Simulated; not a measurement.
**SiNH2+ (singlet): one geometry, many settings**

What do other methods and options give for SiNH2+ (singlet) at this geometry, and how long do they take?

The runs use an electronic-structure code, Gaussian basis; the settings change from run to run.

25 further runs of the same task are left out: 10 for a known fault of the program, 6 that didn't finish, 9 set aside as unsound or not needed.

## Step 1: What is computed

The geometry is a PBE0/def2-TZVP stationary point (not a proven minimum) of the parent state, kept for this charge and spin.

4 atoms, charge 1, spin multiplicity 1.

Atoms are counted from 1 here; the program's logs count them from 0.

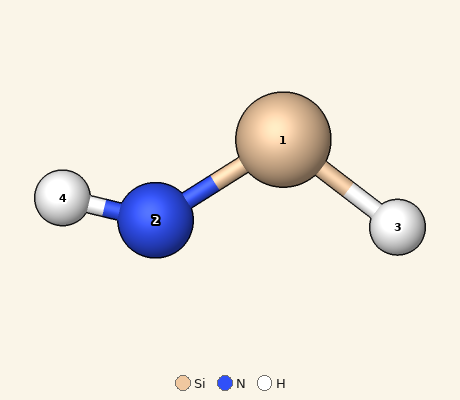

The structure; silicon light orange, nitrogen blue, hydrogen white; atoms are numbered from 1 in the order of the file.

## Step 2: CISDT/STO-3G

The input, in.yaml:

```yaml
crystal:
  periodic: [false, false, false]
  atoms:
    - {symbol: Si, position_ang: [0.000000, -0.122073, 0.533276]}
    - {symbol: N, position_ang: [0.000000, 0.188076, -1.030483]}
    - {symbol: H, position_ang: [0.000000, 1.172580, 1.320024]}
    - {symbol: H, position_ang: [0.000000, -0.384678, -1.859409]}
basis:
  gaussian: {orbitals: STO-3G}
total_charge: 1
correlation: {active_space: {ras: {orbitals: [5, 0, 5], electrons: 10, max_holes: 3, max_particles: 3}, fixed_orbitals: true}}
output: {forces: true}
```

Started as:

```sh
$ dft run in.yaml --threads 1 --pin off --events-out ev --progress --plain --max-ram 2393MiB
```

Standard output:

```text
Functional definition: HF
  name "HF"
  cite "Fock, Z. Phys. 61, 126 (1930) doi:10.1007/BF01340294"
  parent pbe
  exchange = exact_x
  correlation = 0
184 factors; integrals over basis functions are off by at most 2.9e-5 eV
mean field evaluation 1: about -9246.0884 eV, gradient 4.7e1 eV
mean field evaluation 2: about -9246.1027 eV, gradient 4.7e1 eV
mean field evaluation 4: about -9256.0958 eV, gradient 6.1e0 eV
mean field evaluation 8: about -9256.4185 eV, gradient 1.7e-1 eV
mean field evaluation 16: about -9251.0598 eV, gradient 9.4e-4 eV
mean field evaluation 32: about -9256.4163 eV, gradient 2.5e-6 eV
mean field -9256.41627995 eV, -340.1670240640 hartree, gradient 2.5e-6 eV, S^2 0.000000; 3 other end points of the search recorded, 0 dependent functions left out
reference -9256.41627995 eV, -340.1670240640 hartree; 11, 11 occupied and 5, 5 virtual orbitals, 184 factors
state -9261.11724221 eV, -340.3397812405 hartree
the calculation of the forces begins
Total energy: -9261.11724221 eV, -340.3397812405 hartree
Atom 0 at     0.000000    -0.122073     0.533276 Å, force    -0.000000     2.079904     0.322664 eV/Å
Atom 1 at     0.000000     0.188076    -1.030483 Å, force     0.000000     0.223362     2.513302 eV/Å
Atom 2 at     0.000000     1.172580     1.320024 Å, force    -0.000000    -1.146709    -0.005401 eV/Å
Atom 3 at     0.000000    -0.384678    -1.859409 Å, force     0.000000    -1.156557    -2.830566 eV/Å
Dipole moment:     0.000000    -0.239636     0.202917 e Å
```

Run time: 0.42 s. Hardware: 1 thread of Arm Neoverse V1, shared host.

From the report: 3,132 determinants.

## Step 3: CASSCF(10,7)/cc-pVDZ

in.yaml: that of step 2 with these lines changed.

```diff
@@ -8,5 +8,4 @@
 basis:
-  gaussian: {orbitals: STO-3G}
+  gaussian: {orbitals: cc-pVDZ}
 total_charge: 1
-correlation: {active_space: {ras: {orbitals: [5, 0, 5], electrons: 10, max_holes: 3, max_particles: 3}, fixed_orbitals: true}}
-output: {forces: true}
+correlation: {active_space: {window: {electrons: 10, orbitals: 7}}}
```

Launched as before.

Standard output:

```text
Functional definition: HF
  name "HF"
  cite "Fock, Z. Phys. 61, 126 (1930) doi:10.1007/BF01340294"
  parent pbe
  exchange = exact_x
  correlation = 0
407 factors; integrals over basis functions are off by at most 1.3e-3 eV
mean field evaluation 1: about -9352.5243 eV, gradient 6.8e1 eV
mean field evaluation 2: about -9352.5266 eV, gradient 6.8e1 eV
mean field evaluation 4: about -9364.2164 eV, gradient 8.6e0 eV
mean field evaluation 8: about -9364.6043 eV, gradient 2.6e-1 eV
mean field evaluation 16: about -9358.6201 eV, gradient 4.5e1 eV
mean field evaluation 32: about -9359.3150 eV, gradient 1.4e1 eV
mean field -9364.60647385 eV, -344.1429403556 hartree, gradient 6.7e-6 eV, S^2 0.000000; 3 other end points of the search recorded, 0 dependent functions left out
reference -9364.60647385 eV, -344.1429403556 hartree; 11, 11 occupied and 31, 31 virtual orbitals, 407 factors
state -9367.26791193 eV, -344.2407464013 hartree
Total energy: -9367.26791193 eV, -344.2407464013 hartree
```

Run time: 0.66 s. Hardware: 1 thread of Arm Neoverse V1, shared host.

From the report: 441 determinants; active occupations 2.00, 2.00, 2.00, 1.93, 1.82, 0.19, 0.08.

## Step 4: BCCD(T)/6-31G

in.yaml: that of step 3 with these lines changed.

```diff
@@ -8,4 +8,7 @@
 basis:
-  gaussian: {orbitals: cc-pVDZ}
+  gaussian: {orbitals: 6-31G}
 total_charge: 1
-correlation: {active_space: {window: {electrons: 10, orbitals: 7}}}
+magnetization: {spin_polarized: false}
+hamiltonian: {xc: {name: r2SCAN}}
+correlation: {method: bccd_t, electrons: outside_noble_gas}
+scf: {omitted_lower_state_checks: [cluster_reference]}
```

Same command.

Standard output, cut to the lines that bear on the results:

```text
Functional definition: r2SCAN
  name "r2SCAN"
  cite "Furness, Kaplan, Ning, Perdew & Sun, J. Phys. Chem. Lett. 11, 8208 (2020) doi:10.1021/acs.jpclett.0c02405"
  cite "Furness, Kaplan, Ning, Perdew & Sun, J. Phys. Chem. Lett. 11, 9248 (2020) doi:10.1021/acs.jpclett.0c03077"
  parent r2scan
[...]
336 factors; integrals over basis functions are off by at most 2.6e-4 eV
[...]
mean field -9385.79043129 eV, -344.9214364327 hartree, gradient 8.6e-6 eV, S^2 0.000000; 0 other end points of the search recorded, 0 dependent functions left out; unrestricted orbitals would lower it
6 core orbitals not correlated: weight in the atoms' cores, before any rotation towards them, 1.000 or more for the frozen orbitals, at most 0.000 for the correlated occupied ones
reference -9361.96067654 eV, -344.0457090979 hartree; 5, 5 occupied and 15, 15 virtual orbitals, 336 factors
second order -6.32923564 eV of doubles, -0.27856902 eV of singles
cycle   1  -5.35720676 eV  change     1.2e0 eV  update   1.9e-1
[...]
cycle  12  -6.18972937 eV  change    1.1e-5 eV  update   6.4e-6
perturbative correction -0.36385070 eV, -0.0133712668 hartree
Total energy: -9368.51425661 eV, -344.2865487233 hartree
Checks for a lower state left out: cluster_reference
```

Wall time 2.1 s (1 thread of Arm Neoverse V1, shared host).

From the report: correlation -6.5536 eV; largest double amplitude 0.22.

## Step 5: CCSD(T) on UHF/cc-pVDZ

The input, in.yaml:

```yaml
crystal:
  periodic: [false, false, false]
  atoms:
    - {symbol: Si, position_ang: [0.000000, -0.122073, 0.533276]}
    - {symbol: N, position_ang: [0.000000, 0.188076, -1.030483]}
    - {symbol: H, position_ang: [0.000000, 1.172580, 1.320024]}
    - {symbol: H, position_ang: [0.000000, -0.384678, -1.859409]}
basis:
  gaussian: {orbitals: cc-pVDZ}
total_charge: 1
magnetization: {spin_polarized: true, initial_magnetization: 0}
correlation: {method: ccsd_t, electrons: outside_noble_gas, diis_vectors: 1}
```

Same command.

Standard output, cut to the lines that bear on the results:

```text
Functional definition: HF
  name "HF"
  cite "Fock, Z. Phys. 61, 126 (1930) doi:10.1007/BF01340294"
  parent pbe
[...]
407 factors; integrals over basis functions are off by at most 1.3e-3 eV
[...]
mean field -9365.71386544 eV, -344.1836362459 hartree, gradient 2.3e-6 eV, S^2 0.852589; 13 other end points of the search recorded, 0 dependent functions left out
determinant -9365.71386544 eV, -344.1836362459 hartree, with singles and doubles -9372.35580027 eV, -344.4277228492 hartree
determinant -9364.89954413 eV, -344.1537104900 hartree, with singles and doubles -9370.82361891 eV, -344.3714162225 hartree
determinant -9364.60647385 eV, -344.1429403556 hartree, with singles and doubles -9372.51026652 eV, -344.4333993788 hartree
6 core orbitals not correlated: weight in the atoms' cores, before any rotation towards them, 1.000 or more for the frozen orbitals, at most 0.000 for the correlated occupied ones
reference -9365.71386544 eV, -344.1836362459 hartree; 5, 5 occupied and 31, 31 virtual orbitals, 407 factors
second order -5.44706086 eV of doubles, -0.00000000 eV of singles
cycle   1  -6.64717482 eV  change   -5.2e-3 eV  update   1.2e-2
[...]
cycle  31  -6.75152274 eV  change    2.6e-6 eV  update   9.9e-7
perturbative correction -0.35565522 eV, -0.0130700884 hartree
Total energy: -9372.82104340 eV, -344.4448202185 hartree
```

Run time: 4.3 s. Hardware: 1 thread of Arm Neoverse V1, shared host.

From the report: ⟨S²⟩ of the determinant 0.853 (pure singlet: 0.00); correlation -7.1072 eV; T1 0.101; largest double amplitude 0.21. The determinant is far from a pure spin state, so its energy mixes those of several spin states (harmless only where they are near-degenerate, as at dissociation).

## Step 6: CCSDT(Q) on RHF/cc-pVDZ

in.yaml: that of step 5 with these lines changed.

```diff
@@ -10,3 +10,4 @@
 total_charge: 1
-magnetization: {spin_polarized: true, initial_magnetization: 0}
-correlation: {method: ccsd_t, electrons: outside_noble_gas, diis_vectors: 1}
+magnetization: {spin_polarized: false}
+correlation: {method: ccsdt_q, electrons: outside_noble_gas}
+accuracy: high
```

The command is unchanged.

Standard output, cut to the lines that bear on the results:

```text
Functional definition: HF
  name "HF"
  cite "Fock, Z. Phys. 61, 126 (1930) doi:10.1007/BF01340294"
  parent pbe
[...]
888 factors; integrals over basis functions are off by at most 3.3e-9 eV
[...]
mean field -9364.60654307 eV, -344.1429428995 hartree, gradient 2.5e-8 eV, S^2 0.000000; 3 other end points of the search recorded, 0 dependent functions left out; unrestricted orbitals would lower it
[...]
unrestricted determinant -9365.71394193 eV, -344.1836390569 hartree, S^2 0.8526
6 core orbitals not correlated: weight in the atoms' cores, before any rotation towards them, 1.000 or more for the frozen orbitals, at most 0.000 for the correlated occupied ones
reference -9364.60654307 eV, -344.1429428995 hartree; 5, 5 occupied and 31, 31 virtual orbitals, 888 factors
second order -7.42110322 eV of doubles, -0.00000000 eV of singles
cycle   1  -7.28179014 eV  change    1.4e-1 eV  update   1.5e-1
[...]
cycle  30  -8.36305973 eV  change  -3.2e-10 eV  update  1.0e-10
perturbative correction -0.07077387 eV, -0.0026008918 hartree
Total energy: -9373.04037668 eV, -344.4528805679 hartree
```

It took 8 s on 1 thread of Arm Neoverse V1, shared host.

From the report: correlation -8.4338 eV; T1 0.040; largest double amplitude 0.24.

## Step 7: BCCD/cc-pVDZ

in.yaml: that of step 6 with these lines changed.

```diff
@@ -10,4 +10,4 @@
 total_charge: 1
-magnetization: {spin_polarized: false}
-correlation: {method: ccsdt_q, electrons: outside_noble_gas}
-accuracy: high
+magnetization: {spin_polarized: true, initial_magnetization: 0}
+hamiltonian: {xc: {name: r2SCAN}}
+correlation: {method: bccd, electrons: valence, diis_vectors: 12}
```

Launched as before.

Standard output, cut to the lines that bear on the results:

```text
Functional definition: r2SCAN
  name "r2SCAN"
  cite "Furness, Kaplan, Ning, Perdew & Sun, J. Phys. Chem. Lett. 11, 8208 (2020) doi:10.1021/acs.jpclett.0c02405"
  cite "Furness, Kaplan, Ning, Perdew & Sun, J. Phys. Chem. Lett. 11, 9248 (2020) doi:10.1021/acs.jpclett.0c03077"
  parent r2scan
[...]
407 factors; integrals over basis functions are off by at most 1.3e-3 eV
[...]
mean field -9387.53345204 eV, -344.9854912637 hartree, gradient 3.4e-6 eV, S^2 0.152929; 7 other end points of the search recorded, 0 dependent functions left out
6 core orbitals not correlated: weight in the atoms' cores, before any rotation towards them, 1.000 or more for the frozen orbitals, at most 0.000 for the correlated occupied ones
reference -9364.45432751 eV, -344.1373490810 hartree; 5, 5 occupied and 31, 31 virtual orbitals, 407 factors
second order -7.69701312 eV of doubles, -0.33020911 eV of singles
cycle   1  -7.30789377 eV  change    7.2e-1 eV  update   1.5e-1
[...]
cycle  17  -7.94042060 eV  change    1.0e-5 eV  update   1.2e-5
WARN: the results are in doubt because among natural orbitals full CI differs from the method by -0.137 eV
Total energy: -9372.39474812 eV, -344.4291541559 hartree
In doubt: among natural orbitals full CI differs from the method by -0.137 eV
```

Wall time 11 s (1 thread of Arm Neoverse V1, shared host).

From the report: ⟨S²⟩ of the determinant 0.153 (pure singlet: 0.00); correlation -7.9404 eV; largest double amplitude 0.20. Mind the lines of doubt at the end of the log.

## Step 8: All runs side by side

 † marks a result that the program doubts.

```tsv
level	correlated	functions	energy (eV)	time
CISDT/STO-3G	valence	16	-9261.1172	0.42 s
CASSCF(10,7)/cc-pVDZ		42	-9367.2679	0.66 s
BCCD(T)/6-31G (on r2SCAN orbitals)	outside noble gas	26	-9368.5143	2.1 s
CCSD(T) on UHF/cc-pVDZ	outside noble gas	42	-9372.8210	4.3 s
CCSDT(Q) on RHF/cc-pVDZ	outside noble gas	42	-9373.0404	8 s
BCCD/cc-pVDZ (on r2SCAN orbitals) †	valence	42	-9372.3947	11 s
```

## Step 9: Summary of results

```
quantity                                      value
    runs                                          6
quickest                       CISDT/STO-3G, 0.42 s
 slowest  BCCD/cc-pVDZ (on r2SCAN orbitals) †, 11 s
```

In words: Total energies in different bases, with other cores or another treatment of relativity can't be set against each other. BCCD/cc-pVDZ (on r2SCAN orbitals) † took 26 times as long as CISDT/STO-3G; the jobs differ in more than the method.
